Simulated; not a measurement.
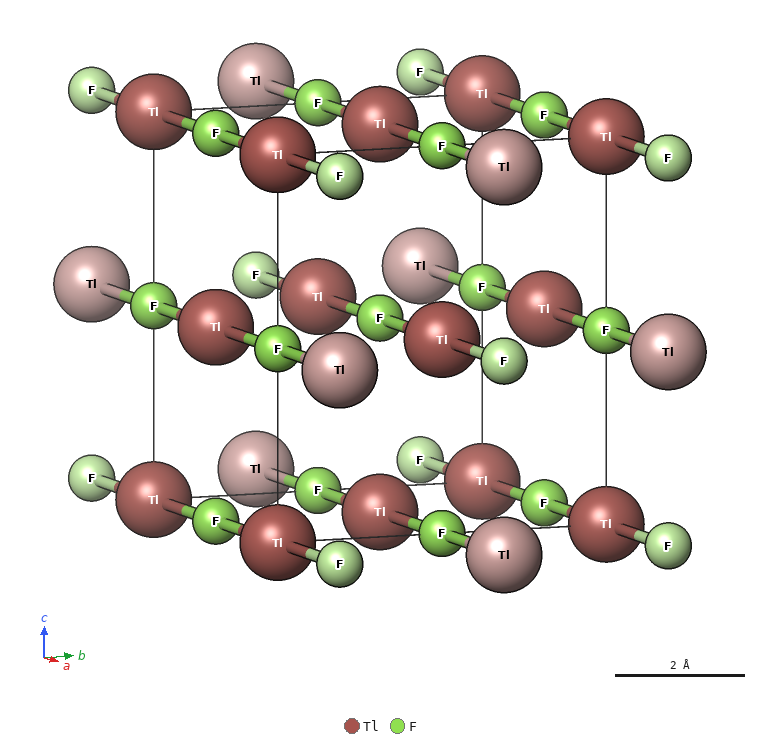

**Figure 1.** The structure as given in the input (ball-and-stick view of the cell 4 times as large as that of the calculation, set on its symmetry axes, seen slightly off an axis; neighbours outside the cell are drawn fainter). An atom can appear more than once, as a periodic image.

# Run report: TlF, single-point calculation

System: TlF (Fmmm, 2 atoms in the cell).
Method: DFT PBE, scalar-relativistic, plane waves, PAW, no spin polarisation.

The structure derives from an entry of the Crystallography Open Database.

### What the program printed
```
Engine: dft, aarch64-unknown-linux-gnu
Pseudopotentials: kind: paw
Pseudopotential: Tl, paw, valence charge 13, recommended cutoff 420 eV (normal), Tl.paw
Pseudopotential: F, paw, valence charge 7, recommended cutoff 420 eV (normal), F.paw
Functional definition: PBE
  parameter kappa = 0.804
  parameter beta = 0.06672455060314922
  exchange = pbe_x(kappa = kappa, mu = beta*pi^2/3)
  correlation = pbe_c(beta = beta)
Crystal: 2 atoms, lattice volume = 43.265 Å³
Basis set: ecut = 420 eV, 831 PW (Γ), exchange–correlation on 60×54×54 points (8 copies of the dense FFT grid, shifted against one another)
Bands: 14, of which v1, the nominal top of the filled ones, is band 10 counted from 1 (9 counted from 0)
Symmetry: 8 space group operations
Space group: Fmmm (ITA 69), of the structure as read, at distance tolerance 3.5e-5 Å
k-points: 95 of 512
Non-local potential: Tl, projectors of the file, l = 0: 2, l = 1: 2, l = 2: 2, l = 3: 1
Non-local potential: F, projectors of the file, l = 0: 2, l = 1: 2, l = 2: 1
PAW form: soft (Blöchl's): semilocal exchange-correlation on the pseudo side does not see the compensation charge
PAW one-centre angular grid: Tl, 590 points (default); XC on 64 Gauss nodes
PAW one-centre angular grid: F, 110 points (default); XC on 64 Gauss nodes
Initial density: superposition of atomic densities (neutral atoms: chi_scale 0, normalization atom), corrected by the library's trained network
Initial wavefunctions: pseudopotential atomic-orbital guess
Functional: x = pbe(κ = 0.804, μ = 0.2195149727645171), c = pbe(β = 0.06672455060314922)
SCF iter   1: F=—  HF=-12253.038134 eV  |F-HF|=—  |Δ(HF+E_count)|=         —  Δρ=1.72e-3  dr2=2.51e-4  ethr=1.77e-3  ⟨swp⟩=6.0  Hψ=7384  notcnv=0
preconditioner: auto → none  [insulator: Δε(μ)=1.930 eV  Ē_g=15.388 eV  σ=0.050 eV  W_gap=1.00  n_scr=12 (ndim 8)  ℏωp=25.2 eV  f_vac=0.039  D(μ)=0.00/eV (n_scr^D=0)  ε∞_Penn≈3.7]
SCF iter   2: F=—  HF=-12253.037300 eV  |F-HF|=—  |Δ(HF+E_count)|=   8.33e-4  Δρ=8.11e-4  dr2=5.17e-5  ethr=1.26e-6  ⟨swp⟩=2.0  Hψ=2854  notcnv=0
SCF iter   3: F=—  HF=-12253.037357 eV  |F-HF|=—  |Δ(HF+E_count)|=   5.69e-5  Δρ=2.13e-4  dr2=1.43e-5  ethr=2.59e-7  ⟨swp⟩=2.0  Hψ=2272  notcnv=0
SCF iter   4: F=—  HF=-12253.037355 eV  |F-HF|=—  |Δ(HF+E_count)|=   1.94e-6  Δρ=1.04e-4  dr2=3.11e-6  ethr=7.13e-8  ⟨swp⟩=2.0  Hψ=2277  notcnv=0
SCF iter   5: F=—  HF=-12253.037355 eV  |F-HF|=—  |Δ(HF+E_count)|=   5.01e-7  Δρ=2.26e-5  dr2=1.20e-7  ethr=1.55e-8  ⟨swp⟩=2.1  Hψ=1697  notcnv=0
SCF iter   6: F=-12253.037355 eV  HF=-12253.037355 eV  |F-HF|=3.17e-9  |Δ(HF+E_count)|=   9.07e-8  Δρ=5.04e-6  dr2=6.26e-9  ethr=5.00e-10  ⟨swp⟩=5.0  Hψ=5137  notcnv=0
SCF 1 converged in 6 iterations: F = -12253.037355 eV  dr2 = 6.26e-9
  greatest PAW one-centre occupation: 0.970 electrons in one spin orbital (limit 2), on the Tl atom at site 0 (counted from 0), in its partial waves of l = 2
SCF converged after 6 iterations
Free energy (F): -12253.037355 eV
Harris-Foulkes:  -12253.037355 eV  (|F-HF|=3.17e-9)
Internal energy: -12253.037355 eV  (E = F + TS)
E sigma→0 (E₀):  -12253.037355 eV
Fermi energy:    6.664909 eV
--- Per-component energies (eV) ---
  E_band       = -47.342081
  E_kinetic    = 538.500913
  E_local      = -1544.499057  (includes V_loc(G=0)·N_el)
  E_nonlocal   = 391.511712
  E_hartree    = 573.614150
  E_xc         = -311.542605
  E_vxc        = -245.237473  (∫ρ·V_xc dr)
  E_paw        = -10362.142936  (= ΣΔE_a)
  E_vpaw       = -334.851810  (= ΣTr[D̂ρ^β])
  E_aug_tail   = 0.002081  (compensation charges beyond the density's cutoff)
  E_ewald      = -1538.481613
  E_smearing   = -0.000000  (= −TS)
  E_closure    = 0.000000  (closes the sum)
  Σ components = -12253.037355   (vs F -12253.037355, Δ=0.00e0)
--- Forces (eV/Å), atoms counted from 1 ---
  atom   1  Tl     0.00000000     0.00000000     0.00000000
  atom   2  F      0.00000000     0.00000000    -0.00000000
  max |Σ_I F_I| component: 7.89e-29 eV/Å
--- Stress (GPa, compression-positive) ---
        7.792519      -0.000000       0.000000
       -0.000000       3.516856       0.000000
        0.000000       0.000000       0.113766
  P = ⅓ Tr σ = 3.8077 GPa (38.077 kbar)
--- Band table (eV; the first three rows and the last of 95) ---
  k-point 0: bands = ["-15.6008", "-3.9480", "-3.8951", "-3.8937", "-3.8827", "-3.7012", "0.7125", "2.6990", "2.9125", "3.0923", "14.3466", "15.6296", "16.4660", "17.9674"]
  k-point 1: bands = ["-15.5890", "-3.9376", "-3.9054", "-3.8852", "-3.8727", "-3.7302", "0.5944", "2.8575", "3.0313", "3.2271", "13.2233", "14.5955", "15.7348", "17.2428"]
  k-point 2: bands = ["-15.5607", "-3.9574", "-3.9323", "-3.8698", "-3.8139", "-3.7870", "0.4340", "3.0447", "3.0959", "3.9583", "10.8776", "13.3773", "14.8432", "16.8161"]
  k-point 94: bands = ["-15.5513", "-4.0159", "-3.8378", "-3.7747", "-3.7201", "-3.6581", "1.9826", "2.4626", "2.7262", "2.7869", "8.7877", "13.3542", "13.7531", "15.3190"]
```

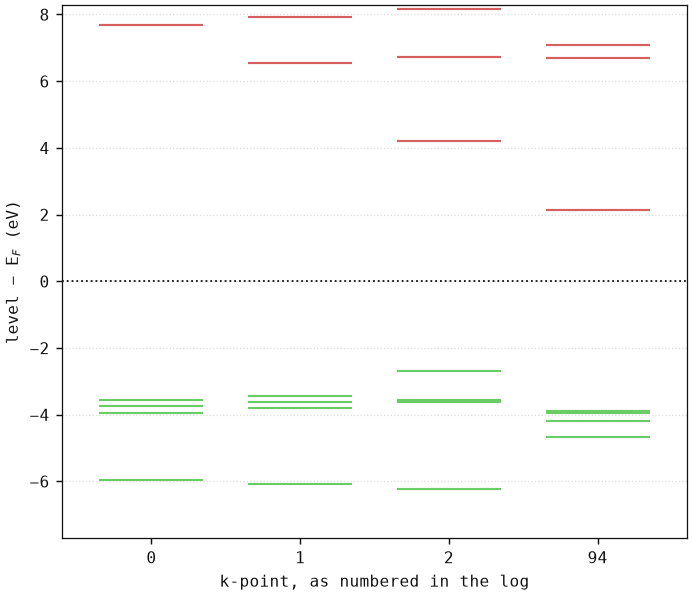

**Figure 2.** Kohn–Sham levels near the Fermi level (dotted) at the few k-points that the log prints; levels within 0.02 eV of each other stand side by side. Among these points the highest filled and lowest empty levels are 4.83 eV apart; the gap on the full mesh, 1.93 eV, has an edge at a point that isn't printed.

This output came from the following input.

### Input file
```yaml
crystal:
  lattice:
    - [0.0, 2.7474993226, 3.0399992505]
    - [2.5899993615, 0.0, 3.0399992505]
    - [2.5899993615, 2.7474993226, 0.0]
  atoms:
    - { symbol: Tl, position: [0.0, 0.0, 0.0] }
    - { symbol: F, position: [0.5, 0.5, 0.5] }
basis:
  ecutwfc: 420
  ecutrho_ratio: 4
kpoints:
  mp_grid: { grid: [8, 8, 8] }
hamiltonian:
  xc: pbe
scf:
  occupations: { method: gaussian, width: 0.05 }
output:
  forces: true
  stress: true
  eigenvalues: true
```

Command:
```bash
dft run input.yaml --threads 4 --pin off --max-ram 8192MiB --backend cpu --events-out ev --progress --plain --runs-dir out
```

### Results in brief

- outcome: converged
- space group (tolerance 0.01 Å): Fmmm (69)
- electrons treated: 20
- free energy: −12253.0374 eV
- Fermi energy: 6.665 eV
- gap on the k-point mesh: 1.93 eV
- pressure: 3.81 GPa
- largest force (length of the vector): under 0.001 eV/Å
- hardware: 4 threads of Arm Neoverse V1, 24 GiB of memory available, shared host
- wall time: 0.81 s (CPU time 2.9 s)
- peak memory: 0.3 GiB

Spin–orbit coupling is left out, which matters for Tl.
